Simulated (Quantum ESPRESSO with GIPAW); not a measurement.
# Reading a static ¹³C powder pattern: RbBC₄N₄

RbBC₄N₄ in the tetragonal space group I4₁/a. GIPAW with PBE, as programmed for Quantum ESPRESSO, gave the shielding tensors, after the atoms had been relaxed in the given cell. Shifts (zero: tetramethylsilane) follow from the shieldings by a line fitted to 5 measured values of other solids, which scatter about it by 1.3 ppm. The plot shows what the C site would give in a powder that doesn't spin, from the shielding tensor alone; couplings to other nuclei are left out, and 4.9 ppm of broadening is added. The tensor is scaled by the slope of the line, as the shift is.

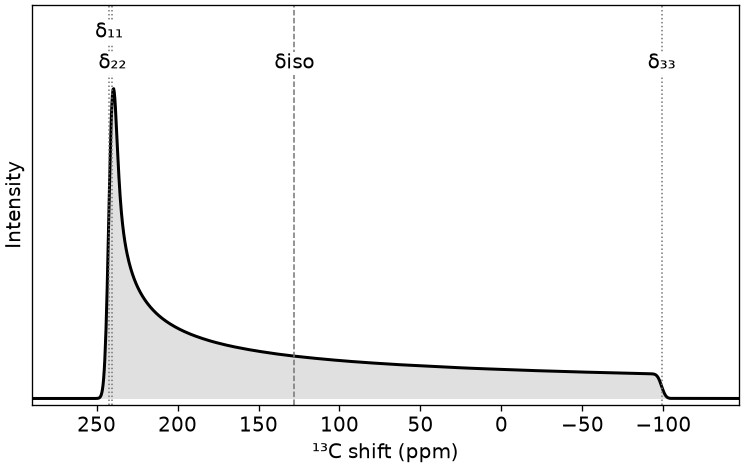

## Exercises

1. At which shifts do the tensor's principal values lie?
2. Where would the line stand under fast magic-angle spinning?
3. How large is the span?

## Answers

1. 242.3, 240.2 and −98.9 ppm: the two ends and the peak between them.
2. At their mean, 127.9 ppm.
3. 341.2 ppm.

Each C atom has one N and one B at 1.16 to 1.59 Å. The most shielded direction (δ₃₃) points along the short bond to N.

Values given without a source come from calculations.

Wall times in the study that this comes from, which may hold more runs than are used here (PBE, RbBC4N4, 20 atoms, k-mesh 4×4×4, cutoff 55 Ry), all on 8 MPI ranks of Arm Neoverse V2, shared host:

| program | run | wall time |
| --- | --- | --- |
| Quantum ESPRESSO | SCF | 1.7 min |
| Quantum ESPRESSO's gipaw.x | NMR shieldings | 15 min |

Each time is that of one step. Some steps read the files of earlier runs, which need not all be listed here.

[This study's Quantum ESPRESSO runs used a patched development version (8.0dev).]
